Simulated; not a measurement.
# CoW2Si4: geometry relaxation (part 1 of 3)

The run: geometry relaxation of CoW2Si4 (slab, 7 atoms in the cell). Method and program: DFT PBEsol, scalar-relativistic, plane waves, PAW, spin-polarised.

The structure derives from an entry of the Crystallography Open Database. The input holds or restrains some coordinates. Forces given for the steps count only the free coordinates. It belongs to a series of runs on one base structure; here: Co over the place (0/4, 1/4) of the surface cell, its height relaxed. Figures and captions count atoms from 1; the log counts them from 0 in places.

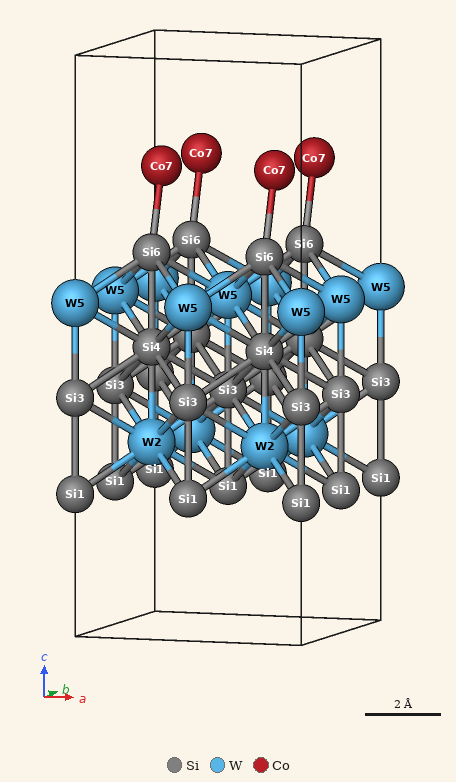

The starting structure (ball-and-stick view of the 2 × 2 repeat of the cell, with the vacuum cut short, seen slightly off an axis; atoms are numbered from 1 in the order of the input). An atom can appear more than once, as a periodic image. Near neighbours in the periodic cell (some may lie outside the picture): Si has 1 Si at 2.59 Å and 4 W at 2.61 Å; W has 9 Si at 2.55 to 2.61 Å; Si has 5 Si at 2.54 to 2.59 Å and 5 W at 2.55 to 2.61 Å; Si has 1 Co at 2.38 Å, 1 Si at 2.54 Å and 4 W at 2.59 Å; Co has 1 Si at 2.38 Å.

**Input**
```yaml
crystal:
  lattice:
    - [3.2024995627, 0.0, 0.0]
    - [0.0, 3.2024995627, 0.0]
    - [0.0, 0.0, 25.4948902235]
  atoms:
    - { symbol: Si, position: [0.0, 0.0, 0.3334001412] }
    - { symbol: W, position: [0.5, 0.5, 0.3841362679] }
    - { symbol: Si, position: [0.0, 0.0, 0.4348723945] }
    - { symbol: Si, position: [0.5, 0.5, 0.4844341096] }
    - { symbol: W, position: [0.0, 0.0, 0.534859118] }
    - { symbol: Si, position: [0.5, 0.5, 0.5841633353] }
    - { symbol: Co, position: [0.5, 0.75, 0.6720240784], spin: 3.0 }
basis:
  ecutwfc: 420
kpoints:
  mp_grid: { grid: [9, 9, 1] }
hamiltonian:
  xc: pbesol
scf:
  occupations: { method: gaussian, width: 0.1 }
output:
  forces: true
  eigenvalues: true
  populations: true
  write_density: true
  write_potential: true
  elf: true
  volumetric_format: npy
magnetization:
  spin_polarized: true
relax:
  adjacent_minimum: "off"
  f_tol: 0.02
  max_steps: 25
  constraints: [{ sites: [0, 1, 2, 3, 4, 5] }, { site: 6, fix: xy }]
efield:
  axis: 3
  dipole_correction: true
  ramp_width: 0.04
```

Run as:
```bash
dft run input.yaml --threads 1 --pin off --max-ram 2560MiB --backend cpu --events-out ev --progress --plain --runs-dir out
```

**The program's output**
```
Engine: dft, x86_64-unknown-linux-gnu
Pseudopotentials: kind: paw
Pseudopotential: Si, paw, valence charge 4, recommended cutoff 420 eV (normal), Si.paw
Pseudopotential: W, paw, valence charge 14, recommended cutoff 420 eV (normal), W.paw
Pseudopotential: Co, paw, valence charge 17, recommended cutoff 420 eV (normal), Co.paw
Functional definition: PBEsol
  exchange = pbesol_x
  correlation = pbesol_c
Crystal: 7 atoms, lattice volume = 261.476 Å³
Basis set: ecut = 420 eV, 5133 PW (Γ), exchange–correlation on 48×48×360 points (8 copies of the dense FFT grid, shifted against one another)
Bands: 39, of which v1, the nominal top of the filled ones, is band 31 counted from 1 (30 counted from 0)
Symmetry: 2 space group operations
k-points: 25 of 81 (time reversal used)
Non-local potential: Si, projectors of the file, l = 0: 2, l = 1: 2, l = 2: 2
Non-local potential: W, projectors of the file, l = 0: 3, l = 1: 2, l = 2: 2, l = 3: 1
Non-local potential: Co, projectors of the file, l = 0: 3, l = 1: 2, l = 2: 3, l = 3: 1
PAW form: soft (Blöchl's): semilocal exchange-correlation on the pseudo side does not see the compensation charge
PAW frozen core: Si, regenerated for the run's functional, and the local potential with it (the file was generated under x = pbe(κ = 0.804, μ = 0.2195149727645171), c = pbe(β = 0.06672455060314922))
PAW frozen core: W, regenerated for the run's functional, and the local potential with it (the file was generated under x = pbe(κ = 0.804, μ = 0.2195149727645171), c = pbe(β = 0.06672455060314922))
PAW frozen core: Co, regenerated for the run's functional, and the local potential with it (the file was generated under x = pbe(κ = 0.804, μ = 0.2195149727645171), c = pbe(β = 0.06672455060314922))
PAW one-centre angular grid: Si, 110 points (default); XC on 64 Gauss nodes
PAW one-centre angular grid: W, 590 points (default); XC on 64 Gauss nodes
PAW one-centre angular grid: Co, 590 points (default); XC on 64 Gauss nodes
Initial density: superposition of atomic densities (neutral atoms: chi_scale 0, normalization atom)
Starting moments: Σ|m| = 3 μB on 1 of 7 sites
Initial wavefunctions: pseudopotential atomic-orbital guess
Functional: x = pbesol(κ = 0.804, μ = 0.12345679012345678), c = pbesol(β = 0.046)
SCF iter   1: F=—  HF=-28090.692058 eV  |F-HF|=—  |Δ(HF+E_count)|=         —  Δρ=1.67e-2 (↑1.67e-2 ↓1.64e-2)  dr2=3.04e1  dr2_m=3.25e-2  M=2.715 μB ∫|m|=2.942 μB  β_m=1.00  ethr=3.10e-3  p=0.000 e·Å  D=3.19e-6 V/Å  ΔV_dip=-0.00 eV  dr2_dipole=3.03e0  V_vac-E_F(+/−)=6.86/6.86 eV  ⟨swp⟩=12.1  Hψ=12037  notcnv=0
Mixer restart at iter 1: flushing history
efield: sawtooth ramp at fractional position 0.9827 (placed from the atoms, in the widest stretch of the axis that holds none; the zero of the levels goes with the place), width 0.0400; the density the first Hamiltonian is built on has a dipole p = 0.000 e·Å; the dipole correction subtracts the counter field D = 3.19e-6 V/Å, which shifts the + side's vacuum level by -0.00 eV against the − side's; the planar-averaged density in the ramp window peaks in size at 6.2e-6 e/Å³
preconditioner: auto → LDOS  [metal: Δε(μ)=0.002 eV  Ē_g=6.394 eV  σ=0.100 eV  W_gap=0.01  n_scr=44 (ndim 8)  ℏωp=14.0 eV  f_vac=0.516  D(μ)=8.06/eV (n_scr^D=62)]
spin=Collinear: LDOS preconditioning applied to the charge; magnetization (m = ρ↑ − ρ↓) channel mixes plain (no charge-response kernel on spin).
SCF iter   2: F=—  HF=-28089.464035 eV  |F-HF|=—  |Δ(HF+E_count)|=    1.23e0  Δρ=1.51e-2 (↑1.51e-2 ↓1.04e-2)  dr2=1.40e1  dr2_m=4.26e-2  M=2.572 μB ∫|m|=2.829 μB  β_m=0.52  ethr=3.10e-3  p=0.014 e·Å  D=9.91e-3 V/Å  ΔV_dip=-0.25 eV  dr2_dipole=1.27e0  V_vac-E_F(+/−)=5.91/6.17 eV  ⟨swp⟩=2.6  Hψ=3130  notcnv=0  defer=81
density mixer auto → msr1: a metal under ldos (density of states about μ 1.58 of a free-electron gas's, 44 screened modes)
SCF iter   3: F=—  HF=-28088.710017 eV  |F-HF|=—  |Δ(HF+E_count)|=   7.54e-1  Δρ=1.12e-2 (↑9.26e-3 ↓1.12e-2)  dr2=1.13e-1  dr2_m=2.30e-1  M=2.034 μB ∫|m|=2.485 μB  β_m=0.76  ethr=3.10e-3  p=0.033 e·Å  D=2.26e-2 V/Å  ΔV_dip=-0.58 eV  dr2_dipole=6.03e-3  V_vac-E_F(+/−)=4.12/4.69 eV  ⟨swp⟩=3.7  Hψ=3653  notcnv=0  defer=82
SCF iter   4: F=—  HF=-28088.925633 eV  |F-HF|=—  |Δ(HF+E_count)|=         —  Δρ=9.27e-3 (↑8.15e-3 ↓9.27e-3)  dr2=3.36e-1  dr2_m=1.75e-1  M=1.839 μB ∫|m|=2.261 μB  β_m=0.76  ethr=1.86e-4  p=0.024 e·Å  D=1.65e-2 V/Å  ΔV_dip=-0.42 eV  dr2_dipole=1.60e-1  V_vac-E_F(+/−)=4.32/4.74 eV  ⟨swp⟩=2.7  Hψ=4381  notcnv=0  defer=84
SCF iter   5: F=—  HF=-28088.934388 eV  |F-HF|=—  |Δ(HF+E_count)|=   8.75e-3  Δρ=2.90e-3 (↑2.90e-3 ↓1.37e-3)  dr2=4.32e-2  dr2_m=2.81e-3  M=1.877 μB ∫|m|=2.271 μB  β_m=0.78  ethr=1.86e-4  p=0.013 e·Å  D=9.25e-3 V/Å  ΔV_dip=-0.24 eV  dr2_dipole=7.71e-5  V_vac-E_F(+/−)=4.45/4.68 eV  ⟨swp⟩=2.2  Hψ=2752  notcnv=0  defer=85
SCF iter   6: F=—  HF=-28088.935678 eV  |F-HF|=—  |Δ(HF+E_count)|=   1.29e-3  Δρ=1.42e-3 (↑4.65e-4 ↓1.42e-3)  dr2=4.20e-3  dr2_m=1.79e-3  M=1.820 μB ∫|m|=2.222 μB  β_m=0.89  ethr=7.09e-5  p=0.011 e·Å  D=7.29e-3 V/Å  ΔV_dip=-0.19 eV  dr2_dipole=4.47e-5  V_vac-E_F(+/−)=4.39/4.58 eV  ⟨swp⟩=2.1  Hψ=3118  notcnv=0  defer=83
SCF iter   7: F=—  HF=-28088.937114 eV  |F-HF|=—  |Δ(HF+E_count)|=   1.44e-3  Δρ=4.53e-4 (↑3.73e-4 ↓4.53e-4)  dr2=4.51e-3  dr2_m=8.16e-5  M=1.808 μB ∫|m|=2.214 μB  β_m=0.83  ethr=6.89e-6  p=0.013 e·Å  D=9.28e-3 V/Å  ΔV_dip=-0.24 eV  dr2_dipole=7.47e-4  V_vac-E_F(+/−)=4.27/4.51 eV  ⟨swp⟩=2.9  Hψ=3548  notcnv=0  defer=83
SCF iter   8: F=—  HF=-28088.936941 eV  |F-HF|=—  |Δ(HF+E_count)|=   1.72e-4  Δρ=2.77e-4 (↑1.71e-4 ↓2.77e-4)  dr2=1.33e-4  dr2_m=9.33e-5  M=1.812 μB ∫|m|=2.216 μB  β_m=0.91  ethr=6.89e-6  p=0.012 e·Å  D=8.57e-3 V/Å  ΔV_dip=-0.22 eV  dr2_dipole=8.56e-6  V_vac-E_F(+/−)=4.30/4.52 eV  ⟨swp⟩=2.0  Hψ=2314  notcnv=0  defer=84
SCF iter   9: F=—  HF=-28088.937004 eV  |F-HF|=—  |Δ(HF+E_count)|=   6.32e-5  Δρ=1.52e-4 (↑7.38e-5 ↓1.52e-4)  dr2=9.56e-5  dr2_m=1.04e-5  M=1.812 μB ∫|m|=2.218 μB  β_m=0.96  ethr=2.18e-7  p=0.012 e·Å  D=8.63e-3 V/Å  ΔV_dip=-0.22 eV  dr2_dipole=3.86e-7  V_vac-E_F(+/−)=4.31/4.53 eV  ⟨swp⟩=2.8  Hψ=3835  notcnv=0  defer=84
SCF iter  10: F=—  HF=-28088.937036 eV  |F-HF|=—  |Δ(HF+E_count)|=   3.15e-5  Δρ=1.02e-4 (↑5.69e-5 ↓1.02e-4)  dr2=9.06e-5  dr2_m=3.13e-6  M=1.809 μB ∫|m|=2.218 μB  β_m=0.88  ethr=1.57e-7  p=0.012 e·Å  D=8.59e-3 V/Å  ΔV_dip=-0.22 eV  dr2_dipole=2.13e-5  V_vac-E_F(+/−)=4.31/4.53 eV  ⟨swp⟩=2.0  Hψ=3471  notcnv=0  defer=84
SCF iter  11: F=—  HF=-28088.937034 eV  |F-HF|=—  |Δ(HF+E_count)|=   1.22e-6  Δρ=6.16e-5 (↑1.95e-5 ↓6.16e-5)  dr2=2.25e-5  dr2_m=2.64e-6  M=1.808 μB ∫|m|=2.218 μB  β_m=0.82  ethr=1.49e-7  p=0.012 e·Å  D=8.55e-3 V/Å  ΔV_dip=-0.22 eV  dr2_dipole=3.84e-6  V_vac-E_F(+/−)=4.31/4.53 eV  ⟨swp⟩=2.1  Hψ=2743  notcnv=0  defer=84
SCF iter  12: F=—  HF=-28088.937037 eV  |F-HF|=—  |Δ(HF+E_count)|=   2.40e-6  Δρ=2.23e-5 (↑1.26e-5 ↓2.23e-5)  dr2=6.22e-7  dr2_m=5.40e-7  M=1.809 μB ∫|m|=2.219 μB  β_m=0.91  ethr=3.69e-8  p=0.012 e·Å  D=8.51e-3 V/Å  ΔV_dip=-0.22 eV  dr2_dipole=2.78e-8  V_vac-E_F(+/−)=4.31/4.53 eV  ⟨swp⟩=2.1  Hψ=2895  notcnv=0  defer=84
SCF iter  13: F=-28088.937033 eV  HF=-28088.937038 eV  |F-HF|=5.01e-6  |Δ(HF+E_count)|=   6.47e-7  Δρ=2.00e-5 (↑5.54e-6 ↓2.00e-5)  dr2=3.92e-6  dr2_m=1.74e-7  M=1.809 μB ∫|m|=2.219 μB  ethr=1.02e-9  p=0.012 e·Å  D=8.51e-3 V/Å  ΔV_dip=-0.22 eV  dr2_dipole=1.52e-6  V_vac-E_F(+/−)=4.31/4.53 eV  ⟨swp⟩=23.5  Hψ=20745  notcnv=0
SCF 1 converged in 13 iterations: F = -28088.937033 eV  dr2 = 3.92e-6
  greatest PAW one-centre occupation: 1.003 electrons in one spin orbital (limit 2), on the Co atom at site 6 (counted from 0), in its partial waves of l = 1
relax step   1: F+E_penalty+E_count = -28088.93703252 eV  Δ(F+E_penalty+E_count) = +0.000e0 eV  max|allowed force component| = 1.394e0 eV/Å  Δτ_max = 0.0000 Å  (13 SCF iters, dr2 threshold 1.00e-5 eV, accepted)
Initial density: handed on by an earlier stage of this run
Starting moments: Σ|m| = 3 μB on 1 of 7 sites; this step starts from the density that it was given
Initial wavefunctions: those handed on with the density
iter 1 solved again at ethr=4.73e-4 eV; its pass at ethr=3.10e-3 eV (dr2=2.89e-1 eV) is discarded
SCF iter   1: F=—  HF=-28089.075135 eV  |F-HF|=—  |Δ(HF+E_count)|=         —  Δρ=1.13e-2 (↑1.06e-2 ↓1.13e-2)  dr2=2.68e-1  dr2_m=2.29e-1  M=1.694 μB ∫|m|=2.126 μB  β_m=1.00  ethr=4.73e-4  p=0.012 e·Å  D=8.50e-3 V/Å  ΔV_dip=-0.22 eV  dr2_dipole=1.42e-2  V_vac-E_F(+/−)=4.31/4.53 eV  ⟨swp⟩=2.0  Hψ=7791  notcnv=0  defer=55
efield: sawtooth ramp at fractional position 0.9827 (handed on by an earlier solve), width 0.0400; the density the first Hamiltonian is built on has a dipole p = 0.012 e·Å; the dipole correction subtracts the counter field D = 8.50e-3 V/Å, which shifts the + side's vacuum level by -0.22 eV against the − side's; the planar-averaged density in the ramp window peaks in size at 6.7e-6 e/Å³
preconditioner: auto → LDOS  [metal: Δε(μ)=0.002 eV  Ē_g=6.057 eV  σ=0.100 eV  W_gap=0.01  n_scr=44 (ndim 8)  ℏωp=14.0 eV  f_vac=0.532  D(μ)=6.81/eV (n_scr^D=44)]
spin=Collinear: LDOS preconditioning applied to the charge; magnetization (m = ρ↑ − ρ↓) channel mixes plain (no charge-response kernel on spin).
SCF iter   2: F=—  HF=-28089.122595 eV  |F-HF|=—  |Δ(HF+E_count)|=   4.75e-2  Δρ=3.20e-3 (↑3.06e-3 ↓3.20e-3)  dr2=7.18e-2  dr2_m=1.27e-3  M=1.663 μB ∫|m|=2.127 μB  β_m=0.32  ethr=4.40e-4  p=0.016 e·Å  D=1.09e-2 V/Å  ΔV_dip=-0.28 eV  dr2_dipole=3.67e-3  V_vac-E_F(+/−)=4.25/4.53 eV  ⟨swp⟩=2.0  Hψ=3732  notcnv=0  defer=62
density mixer auto → msr1: a metal under ldos (density of states about μ 1.67 of a free-electron gas's, 44 screened modes)
SCF iter   3: F=—  HF=-28089.115217 eV  |F-HF|=—  |Δ(HF+E_count)|=   7.38e-3  Δρ=2.28e-3 (↑2.28e-3 ↓1.92e-3)  dr2=1.47e-2  dr2_m=3.16e-3  M=1.641 μB ∫|m|=2.118 μB  β_m=0.61  ethr=1.18e-4  p=0.017 e·Å  D=1.18e-2 V/Å  ΔV_dip=-0.30 eV  dr2_dipole=2.33e-4  V_vac-E_F(+/−)=4.23/4.53 eV  ⟨swp⟩=1.8  Hψ=2081  notcnv=0  defer=64
SCF iter   4: F=—  HF=-28089.119649 eV  |F-HF|=—  |Δ(HF+E_count)|=   4.43e-3  Δρ=7.23e-4 (↑7.23e-4 ↓6.92e-4)  dr2=3.45e-4  dr2_m=1.03e-3  M=1.613 μB ∫|m|=2.099 μB  β_m=0.81  ethr=2.41e-5  p=0.014 e·Å  D=1.00e-2 V/Å  ΔV_dip=-0.26 eV  dr2_dipole=3.28e-6  V_vac-E_F(+/−)=4.28/4.53 eV  ⟨swp⟩=2.1  Hψ=3069  notcnv=0  defer=68
SCF iter   5: F=—  HF=-28089.120378 eV  |F-HF|=—  |Δ(HF+E_count)|=   7.29e-4  Δρ=2.96e-4 (↑2.96e-4 ↓1.76e-4)  dr2=9.52e-4  dr2_m=7.84e-5  M=1.596 μB ∫|m|=2.090 μB  β_m=0.83  ethr=5.65e-7  p=0.012 e·Å  D=8.62e-3 V/Å  ΔV_dip=-0.22 eV  dr2_dipole=2.88e-4  V_vac-E_F(+/−)=4.31/4.53 eV  ⟨swp⟩=3.0  Hψ=3991  notcnv=0  defer=67
SCF iter   6: F=—  HF=-28089.120300 eV  |F-HF|=—  |Δ(HF+E_count)|=   7.78e-5  Δρ=1.04e-4 (↑7.25e-5 ↓1.04e-4)  dr2=3.28e-5  dr2_m=6.31e-6  M=1.596 μB ∫|m|=2.090 μB  β_m=0.86  ethr=5.65e-7  p=0.012 e·Å  D=8.33e-3 V/Å  ΔV_dip=-0.21 eV  dr2_dipole=2.99e-6  V_vac-E_F(+/−)=4.32/4.53 eV  ⟨swp⟩=2.0  Hψ=3354  notcnv=0  defer=68
SCF iter   7: F=—  HF=-28089.120338 eV  |F-HF|=—  |Δ(HF+E_count)|=   3.75e-5  Δρ=1.33e-4 (↑1.33e-4 ↓5.25e-5)  dr2=4.14e-5  dr2_m=7.60e-6  M=1.595 μB ∫|m|=2.089 μB  β_m=0.86  ethr=5.38e-8  p=0.012 e·Å  D=8.33e-3 V/Å  ΔV_dip=-0.21 eV  dr2_dipole=2.90e-6  V_vac-E_F(+/−)=4.32/4.53 eV  ⟨swp⟩=3.0  Hψ=3824  notcnv=0  defer=68
SCF iter   8: F=-28089.120327 eV  HF=-28089.120327 eV  |F-HF|=1.13e-7  |Δ(HF+E_count)|=   1.07e-5  Δρ=5.25e-5 (↑2.32e-5 ↓5.25e-5)  dr2=2.60e-6  dr2_m=3.21e-6  M=1.593 μB ∫|m|=2.089 μB  ethr=5.38e-8  p=0.012 e·Å  D=8.21e-3 V/Å  ΔV_dip=-0.21 eV  dr2_dipole=2.75e-7  V_vac-E_F(+/−)=4.32/4.53 eV  ⟨swp⟩=22.1  Hψ=21118  notcnv=0
SCF 2 converged in 8 iterations: F = -28089.120327 eV  dr2 = 2.60e-6
[... from here on the iterations of each SCF are left out, up to the last one ...]
```

Timing: the PBEsol relaxation behind this (7 atoms in its input) needed 8.5 min (wall time) on one thread of AMD EPYC 7R43 (Zen 3), with a peak memory of 0.8 GiB. The host was shared with other jobs. The program was a development build.
